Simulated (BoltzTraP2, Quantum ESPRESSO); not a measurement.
# LiF (Griceite): band edges, effective masses and transport, part 4 of 5

Wanted: the gap, valleys, effective masses and constant-relaxation-time transport of LiF (Griceite).

Quantum ESPRESSO 7.5; DFT LDA, scalar-relativistic, plane waves, PseudoDojo norm-conserving pseudopotentials.

So far. Step 2 (A first look on a coarse mesh): The cell starts stretched (-6.7 GPa), and the mesh shows a gap of 8.86 eV. Step 3 (Ground state): At this level the gap is 8.86 eV on the k-mesh of the self-consistent run, which can miss the band edges.

**7. Effective masses**

The curvature is taken from levels at small steps around each extremum, in 13 directions and at two step lengths.

Contents of bands.in:

```
&control
  verbosity = 'high'
   calculation = 'bands'
   prefix = 'x'
   outdir = './tmp'
   pseudo_dir = './pseudo'
/
&system
  nbnd = 13
   ibrav = 0
   nat = 2
   ntyp = 2
   ecutwfc = 84.0
   occupations = 'fixed'
/
&electrons
  diago_full_acc = .true.
  diago_thr_init = 1.0d-9
   conv_thr = 1.0d-12
   mixing_beta = 0.7
   electron_maxstep = 100
/
ATOMIC_SPECIES
 Li      6.9400  Li.upf
 F      18.9984  F.upf
CELL_PARAMETERS angstrom
     0.000000000    2.014000000    2.014000000
     2.014000000    0.000000000    2.014000000
     2.014000000    2.014000000    0.000000000
ATOMIC_POSITIONS crystal
 Li     0.000000000   0.000000000   0.000000000
 F      0.500000000   0.500000000   0.500000000
K_POINTS crystal
 106
   0.000000000  0.000000000  0.000000000 1
   0.000000000  0.002564304  0.002564304 1
   0.002564304  0.000000000  0.002564304 1
   0.002564304  0.002564304  0.000000000 1
   0.001813237  0.001813237  0.003626474 1
  -0.001813237  0.001813237  0.000000000 1
   0.001813237  0.003626474  0.001813237 1
  -0.001813237  0.000000000  0.001813237 1
      [... 98 more points cut here ...]
```

The run is started by

```bash
$ OMP_NUM_THREADS=1 mpirun -n 8 pw.x -nk 8 -in bands.in > bands.out
```

What it wrote:

```text
[banner, memory and clock lines left out]
Program PWSCF v.7.5

     Atomic positions and unit cell read from directory:
     ./tmp/x.save/

     Message from routine setup:
     using ibrav=0 with symmetry is DISCOURAGED, use correct ibrav instead

     G-vector sticks info

     bravais-lattice index     =            0
     lattice parameter (alat)  =       5.3824  a.u.
     unit-cell volume          =     110.2567 (a.u.)^3
     number of atoms/cell      =            2
     number of atomic types    =            2
     number of electrons       =        10.00
     number of Kohn-Sham states=           13
     kinetic-energy cutoff     =      84.0000  Ry
     charge density cutoff     =     336.0000  Ry
     Exchange-correlation= SLA  PW   NOGX NOGC
                           (   1   4   0   0   0   0   0)

     celldm(1)=   5.382367  celldm(2)=   0.000000  celldm(3)=   0.000000
     celldm(4)=   0.000000  celldm(5)=   0.000000  celldm(6)=   0.000000

     crystal axes: (cart. coord. in units of alat)
               a(1) = (   0.000000   0.707107   0.707107 )
               a(2) = (   0.707107   0.000000   0.707107 )
               a(3) = (   0.707107   0.707107   0.000000 )

     reciprocal axes: (cart. coord. in units 2 pi/alat)
               b(1) = ( -0.707107  0.707107  0.707107 )
               b(2) = (  0.707107 -0.707107  0.707107 )
               b(3) = (  0.707107  0.707107 -0.707107 )

     PseudoPot. # 1 for Li read from file:
     ./pseudo/Li.upf
     Pseudo is Norm-conserving, Zval =  3.0
     Using radial grid of 1944 points,  4 beta functions with:
                l(1) =   0
                l(2) =   0
                l(3) =   1
                l(4) =   1

     PseudoPot. # 2 for F  read from file:
     ./pseudo/F.upf
     Pseudo is Norm-conserving + core correction, Zval =  7.0
     Using radial grid of  824 points,  5 beta functions with:
                l(1) =   0
                l(2) =   0
                l(3) =   1
                l(4) =   1
                l(5) =   2

     atomic species   valence    mass     pseudopotential
     Li                3.00     6.94000     Li( 1.00)
     F                 7.00    18.99840     F ( 1.00)

     48 Sym. Ops., with inversion, found

   Cartesian axes

     site n.     atom                  positions (alat units)
         1        Li     tau(   1) = (   0.0000000   0.0000000   0.0000000  )
         2        F      tau(   2) = (   0.7071068   0.7071068   0.7071068  )

   Crystallographic axes

     site n.     atom                  positions (cryst. coord.)
         1        Li     tau(   1) = (  0.0000000  0.0000000  0.0000000  )
         2        F      tau(   2) = (  0.5000000  0.5000000  0.5000000  )

     number of k points=   106
                       cart. coord. in units 2pi/alat
        k(    1) = (   0.0000000   0.0000000   0.0000000), wk =   0.0188679
        k(    2) = (   0.0036265  -0.0000000   0.0000000), wk =   0.0188679
        k(    3) = (  -0.0000000   0.0036265   0.0000000), wk =   0.0188679
        k(    4) = (   0.0000000  -0.0000000   0.0036265), wk =   0.0188679
        k(    5) = (   0.0025643   0.0025643  -0.0000000), wk =   0.0188679
        k(    6) = (   0.0025643  -0.0025643  -0.0000000), wk =   0.0188679
        [...]

                       cryst. coord.
        k(    1) = (   0.0000000   0.0000000   0.0000000), wk =   0.0188679
        k(    2) = (  -0.0000000   0.0025643   0.0025643), wk =   0.0188679
        k(    3) = (   0.0025643  -0.0000000   0.0025643), wk =   0.0188679
        k(    4) = (   0.0025643   0.0025643  -0.0000000), wk =   0.0188679
        k(    5) = (   0.0018132   0.0018132   0.0036265), wk =   0.0188679
        k(    6) = (  -0.0018132   0.0018132  -0.0000000), wk =   0.0188679
        [...]

     Dense  grid:    11575 G-vectors     FFT dimensions: (  32,  32,  32)

     Dynamical RAM for                 wfc:       0.28 MB

     Dynamical RAM for     wfc (w. buffer):       0.28 MB

     Dynamical RAM for           str. fact:       0.35 MB

     Dynamical RAM for           local pot:       0.00 MB

     Dynamical RAM for          nlocal pot:       0.46 MB

     Dynamical RAM for                qrad:       2.10 MB

     Dynamical RAM for          rho,v,vnew:       1.28 MB

     Dynamical RAM for           G-vectors:       0.75 MB

     Dynamical RAM for          h,s,v(r/c):       0.03 MB

     Dynamical RAM for          <psi|beta>:       0.00 MB

     Dynamical RAM for                 psi:       0.57 MB

     Dynamical RAM for                hpsi:       0.57 MB

     Dynamical RAM for      wfcinit/wfcrot:       0.57 MB

     The potential is recalculated from file :
     ./tmp/x.save/charge-density

     Starting wfcs are    6 randomized atomic wfcs +    7 random wfcs

     Band Structure Calculation
     Davidson diagonalization with overlap

     Computing kpt #:     1  of    14 on this pool

     Computing kpt #:     2  of    14 on this pool

     Computing kpt #:     3  of    14 on this pool

     Computing kpt #:     4  of    14 on this pool

     Computing kpt #:     5  of    14 on this pool

     Computing kpt #:     6  of    14 on this pool

     Computing kpt #:     7  of    14 on this pool

     Computing kpt #:     8  of    14 on this pool

     Computing kpt #:     9  of    14 on this pool

     Computing kpt #:    10  of    14 on this pool

     Computing kpt #:    11  of    14 on this pool

     Computing kpt #:    12  of    14 on this pool

     Computing kpt #:    13  of    14 on this pool

     Computing kpt #:    14  of    14 on this pool

     ethr =  1.00E-09,  avg # of iterations = 17.2

     End of band structure calculation

          k = 0.0000 0.0000 0.0000 (  1459 PWs)   bands (ev):

   -39.1795 -19.0085   0.5007   0.5007   0.5007   9.3650  23.9981  23.9981
    23.9981  24.4892  24.4892  24.4892  27.4121

          k = 0.0036-0.0000 0.0000 (  1459 PWs)   bands (ev):

   -39.1795 -19.0085   0.5005   0.5007   0.5007   9.3653  23.9904  23.9904
    23.9970  24.4864  24.4975  24.4975  27.4155

          k =-0.0000 0.0036 0.0000 (  1459 PWs)   bands (ev):

   -39.1795 -19.0085   0.5005   0.5007   0.5007   9.3653  23.9904  23.9904
    23.9970  24.4864  24.4975  24.4975  27.4155

          k = 0.0000-0.0000 0.0036 (  1459 PWs)   bands (ev):

   -39.1795 -19.0085   0.5005   0.5007   0.5007   9.3653  23.9904  23.9904
    23.9970  24.4864  24.4975  24.4975  27.4155

     [... levels at further points cut ...]
          k = 0.0209-0.0963 0.0544 (  1435 PWs)   bands (ev):

   -39.1740 -18.9749   0.2801   0.4422   0.4873   9.6141  21.8513  22.5471
    23.1686  24.2051  25.7649  26.3002  29.6847

     XML data file, pseudopotentials, collected wavefunctions
```

Run time: 1.6 s. Hardware: 8 MPI ranks of Arm Neoverse V2, shared host; peak memory 0.09 GiB.

Numbers from this step:

- gap: 8.863 eV
- least direct gap at the extrema: 8.864 eV

Principal masses from central differences at 0.008 and 0.03 1/Å; none where several bands meet, where no mass tensor could be fitted or where the gap at the point is too small for a parabola; 0.04 and 0.08 1/Å away from Γ, where the plane-wave count jumps with k. Band extrema:

```
      band     point  k1      k2       k3  valleys in the zone  degeneracy  E - E_VBM (eV)  direct gap there (eV)  m1 (m_e)  m2 (m_e)  m3 (m_e)  DOS mass of one valley (m_e)  conductivity mass (m_e)  non-parabolicity (1/eV)
conduction         Γ   0       0        0                    1           1           8.863                  8.864     0.903     0.903     0.903                         0.903                    0.903                        -
   valence  Γ-K 0.14   0  0.0533  -0.0533                   12           1               0                  9.085         -         -         -                             -                        -                        -
```

Cartesian directions of the cell. Directional masses, by row:

```
      band     point  branch from the edge  offset from the edge (eV)  m along 100 (m_e)  m along 010 (m_e)  m along 001 (m_e)  m along 110 (m_e)  m along 101 (m_e)  m along 011 (m_e)  m along 111 (m_e)
conduction         Γ                     1                          0              0.902              0.902              0.902              0.903              0.903              0.903              0.903
   valence  Γ-K 0.14                     1                          0               3.76               2.34               2.34               2.91               2.91               1.19               1.55
   valence  Γ-K 0.14                     2                     0.0617                  -               3.62               3.62                  -                  -               3.92                  -
```

The band alignment (eV, zero at the valence-band maximum):

```
                  energy (eV)
    conduction Γ         8.86
valence Γ-K 0.14         0.00
valence Γ-K 0.14        -0.06
```

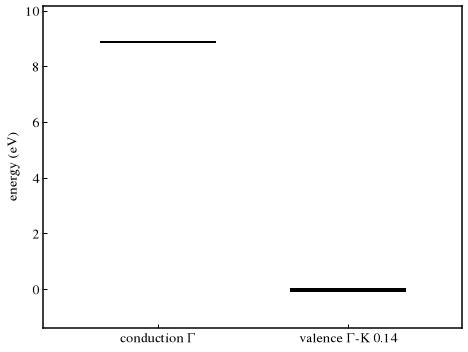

Band alignment.

The refined gap is 8.863 eV, within a few meV of the value on the ground-state mesh.

(Continued in part 5 of 5.)

[Launcher and loader lines and one remark on files are left out of these logs.]

[Logs are printed without paths, hosts, clocks, repeated set-up lines and the standing remarks that a program may print on its own settings, such as how far it seeks lower states.]

[Hosts, paths, dates, database ids (printed as entryN), source tags and the programs' standing remarks are cut or masked in the printed files.]
